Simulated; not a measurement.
# V_P (site 1) (−1) in a 64-atom cell of NaP (P2_12_12_1), part 2 of 2

One charge state (−1) of a vacancy in NaP (P2_12_12_1), run in a cell of 64 host atoms with 1 P taken out.

Plane-wave PAW DFT, PBEsol; relaxation and single points of a defect supercell at fixed charge in a uniform background.

So far: Starting point; Relaxing the atoms, PBEsol.

### Step 3. Levels and charges at this geometry

Level of this step: plane-wave PAW DFT, PBEsol; single point of a charged defect supercell on the structure relaxed with PBEsol.

This run also reports how far each state near the gap is spread.

Contents of qm1.point/input.yaml:

```yaml
crystal:
  checkpoint: "../qm1.relax.run"
  host: checkpoint
total_charge: -1
basis:
  ecutwfc: 420
  xc_grid: 2
hamiltonian:
  xc: pbesol
kpoints:
  mp_grid: { grid: [1, 1, 1] }
scf:
  occupations: { method: fixed }
  max_iter: 80
output:
  forces: true
  eigenvalues: true
  charged_corrections:
    epsilon: [10.88, 7.25, 7.2]
    static_epsilon: [16.23, 16.62, 12.17]
    defect_position: [0.454584, 0.539687, 0.528288]
  eigenstates: { localisation: true }
  populations: true
  band_densities: [{ bands: [v1, v1] }, { bands: [c1, c1] }]
  write_density: true
  write_potential: true
  volumetric_format: npy
checkpoint:
  read: "../qm1.relax.run"
  write: "../qm1.point.run"
  compress: false
  write_wavefunctions: false
  write_every: 100000
```

The run is started by

```
> dft run input.yaml --threads 4 --pin off --max-ram 6594MiB --backend cpu --events-out ev --progress --plain --runs-dir out
```

Numbers of over 12 decimals in the logs are rounded to 6 here.

The program printed:

```text
[...]
crystal.checkpoint: the structure is that of <dir>, a `relax` run, at its step 8: its result, under pbesol at a charge of -1 e; 63 atoms read, 0 with a starting moment; crystal.structure_sha256 for this input is
[...]
Crystal: 63 atoms, lattice volume = 1350.513 Å³
Basis set: ecut = 420 eV, 26439 PW (Γ), exchange–correlation on 180×180×180 points (8 copies of the dense FFT grid, shifted against one another)
Bands: 285, of which v1, the nominal top of the filled ones, is band 222 counted from 1 (221 counted from 0)
Symmetry: 1 space group operations
[...]
k-points: 1
[...]
SCF iter   1: F=—  HF=-70187.115142 eV  |F-HF|=—  |Δ(HF+E_count)|=         —  Δρ=1.13e-6  dr2=3.59e-8  ethr=2.56e-11  ⟨swp⟩=3.0  Hψ=690  notcnv=0
[...]
SCF iter   2: F=-70187.115142 eV  HF=-70187.115142 eV  |F-HF|=4.34e-9  |Δ(HF+E_count)|=   5.52e-9  Δρ=7.59e-7  dr2=1.56e-8  ethr=8.09e-12  ⟨swp⟩=8.0  Hψ=1373  notcnv=0
SCF 1 converged in 2 iterations: F = -70187.115142 eV  dr2 = 1.56e-8
[...]
SCF converged after 2 iterations
Free energy (F): -70187.115142 eV
[...]
Internal energy: -70187.115142 eV  (E = F + TS)
E sigma→0 (E₀):  -70187.115142 eV
Fermi energy:    5.089272 eV
[...]
--- Forces (eV/Å), atoms counted from 1 ---
  atom   1  Na     0.00323751    -0.00448504    -0.00408930
  atom   2  Na     0.00511533    -0.00789646    -0.00739122
  [... 1 atom left out ...]
  atom   4  Na     0.00035034     0.00306838    -0.00239973
  atom   5  Na     0.00206713    -0.00538517    -0.00286559
  [... 7 atoms left out ...]
  atom  13  Na    -0.01419287     0.00924448    -0.00809645
  [... 5 atoms left out ...]
  atom  19  Na     0.00623287     0.01440448    -0.00671404
  atom  20  Na     0.00501089     0.00274501     0.00676428
  [... 1 atom left out ...]
  atom  22  Na     0.00171083     0.00152738    -0.00028729
  [... 1 atom left out ...]
  atom  24  Na    -0.00393771     0.00789077    -0.00414123
  [... 12 atoms left out ...]
  atom  37  P      0.00533895    -0.00854930    -0.00173794
  [... 10 atoms left out ...]
  atom  48  P     -0.00953667    -0.00834434    -0.00936358
  [... 4 atoms left out ...]
  atom  53  P     -0.01735186     0.00788364     0.00340757
  [... 10 atoms left out ...]
  max |Σ_I F_I| component: 2.44e-5 eV/Å
[...]
F Makov-Payne    = n/a  (the rows are of the electrons' constant alone; dft place-levels tells what screens the charge)
[...]
--- Band table (eV) ---
[...]
--- Löwdin populations: 63 sites ---
  site symbol       q [e]
     0     Na      8.3914
     1     Na      8.3851
  [... 1 atom left out ...]
     3     Na      8.4013
     4     Na      8.3979
  [... 7 atoms left out ...]
    12     Na      8.3948
  [... 5 atoms left out ...]
    18     Na      8.4355
    19     Na      8.4204
  [... 1 atom left out ...]
    21     Na      8.3724
  [... 1 atom left out ...]
    23     Na      8.3980
  [... 12 atoms left out ...]
    36      P      5.5159
  [... 10 atoms left out ...]
    47      P      5.9670
  [... 4 atoms left out ...]
    52      P      5.9765
  [... 10 atoms left out ...]
  spilling = 0.007018 (of n_electrons = 444.000000)
--- Band densities, each state counted as filled ---
  window                                       electrons  max residual (eV)  cut levels
  bands: [v1, v1]                               2.000000             3.1e-9           0
  bands: [c1, c1]                               2.000000             1.2e-5           0
```

It took 7.2 s on 4 threads of Arm Neoverse V2, shared host; peak memory 1.5 GiB.

From eigenstates.tsv, first k-point; energies on the run's zero. The participation number counts the atoms that a state is spread over, of 63; bands count from 0.

```tsv
spin	band	energy (eV)	occupation	participation	largest share on	share
both	216	4.206	2.00	28.2	P63	0.08
both	217	4.219	2.00	30.0	P48	0.11
both	218	4.301	2.00	42.8	P48	0.05
both	219	4.559	2.00	23.5	P48	0.10
both	220	4.657	2.00	26.3	P53	0.13
both	221	5.089	2.00	11.1	P48	0.21
both	222	5.805	0.00	52.9	P63	0.03
both	223	6.069	0.00	38.2	Na13	0.09
both	224	6.250	0.00	43.6	Na9	0.05
both	225	6.345	0.00	43.7	Na24	0.05
both	226	6.462	0.00	42.9	P51	0.04
```

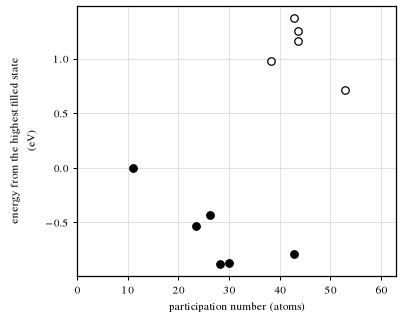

States next to the filling edge at the first k-point: energy against spread. Filled marks are occupied, open marks empty.

Under PBEsol at the zone centre alone, the highest filled state is spread over 11 of 63 atoms, and the lowest empty one, 0.72 eV above it, is spread over 53 of 63 atoms.

Löwdin populations of the atoms near the centre, and their excess over far atoms of the same element, which can also hold differences between inequivalent host sites (the log counts sites from 0):

```tsv
atom	distance from the centre (Å)	electrons	excess
P53	2.33	5.976	0.446
Na4	2.44	8.401	0.014
P48	2.45	5.967	0.437
Na5	2.59	8.398	0.010
Na13	2.74	8.395	0.007
Na24	2.96	8.398	0.010
Na19	3.07	8.436	0.048
Na20	3.18	8.420	0.033
```

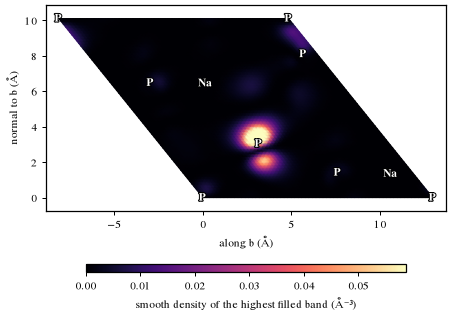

Smooth density of the highest filled band in the bc plane at fractional x = 0.455, through the centre, with atoms of Na and P within 0.45 Å of it.

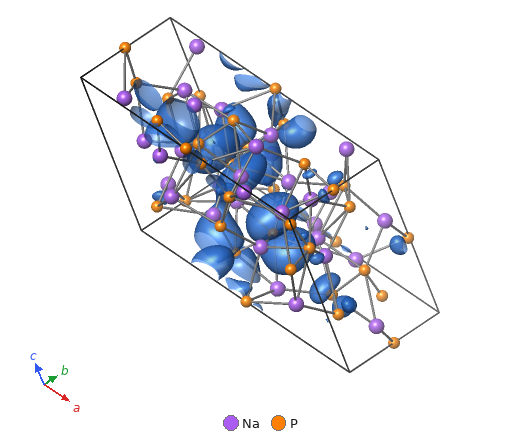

Surface of smooth density of the highest filled band = 0.0043 Å⁻³, which holds about 70 % of the integral of its size.

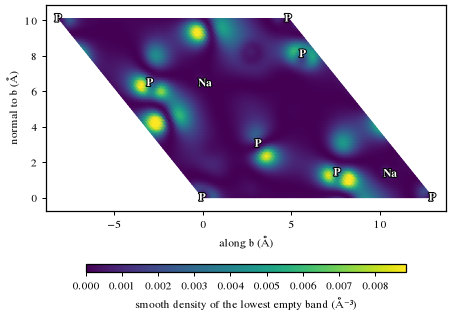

Smooth density of the lowest empty band in the bc plane at fractional x = 0.455, through the centre, with atoms of Na and P within 0.45 Å of it.

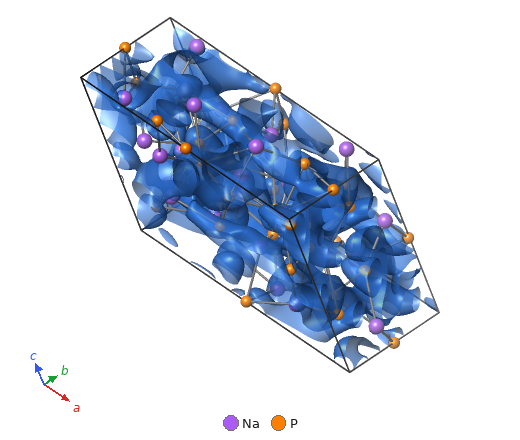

Surface of smooth density of the lowest empty band = 0.0018 Å⁻³, which holds about 70 % of the integral of its size.

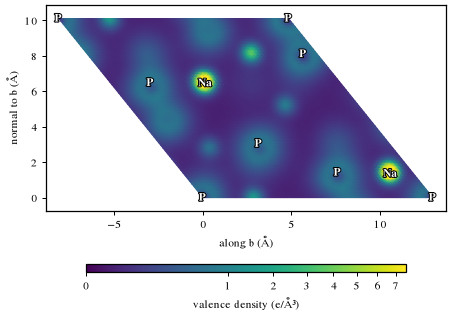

Valence density in the bc plane at fractional x = 0.455, through the centre, with atoms of Na and P within 0.45 Å of it. It is the smooth field of the valence electrons, not physical close to the nuclei. The colour scale is stretched toward low values.

### Step 4. Outcome

```json
{"charge": "−1", "total moment": "none, the run has no spin polarisation", "energy gained in the first finished relaxation of this state as set up": "1.59 eV, from the randomly displaced start", "largest displacement from the ideal sites": "0.51 Å", "atoms nearest to the centre": "P 2.33, Na 2.44, P 2.45, Na 2.59, Na 2.74, Na 2.96 Å", "highest filled state at the first k-point": "spread over 11 of 63 atoms", "lowest empty state at the first k-point": "0.72 eV above it, spread over 53 of 63 atoms"}
```

What this shows: At charge −1 the cell relaxes by 1.59 eV from its start (a figure that depends in part on that start) in its first finished relaxation; after the last one (PBEsol) atoms stand up to 0.51 Å from the ideal sites; at the first k-point the highest filled state is spread over 11 of 63 atoms and the lowest empty one lies 0.72 eV above it. The energy fell by 1.593 eV from the randomly displaced start; against the sites as typed, Na4 ends farthest off, by 0.51 Å, once the mean shift is taken out. Atoms in the farther half of the cell moved by 0.10 Å (median): the host may distort by itself, the coarse k-points may move its atoms, or the cell is too small for the defect's strain, so these moves and energies may not be those of an isolated defect. Filled and empty levels lie under 1 eV apart, and no spin-polarised run was made, so a triplet could lie lower. Limits: sampling at the zone centre alone can move energies of charged and open-shell states by tenths of an eV or more in cells of this size; PBEsol makes the gap too small and tends to spread out bound carriers.

[Logs are printed without paths, hosts, clocks, repeated set-up lines and the standing remarks that a program may print on its own settings, such as how far it seeks lower states.]

[Hosts, paths, dates, database ids (printed as entryN), source tags and the programs' standing remarks are cut or masked in the printed files.]

[A defect's name tells the site on which it was built; relaxed atoms can leave that site.]

[For some hosts the program warned that the k-mesh of the response run may be too coarse for force constants and the static dielectric constant; such warnings are not shown here.]
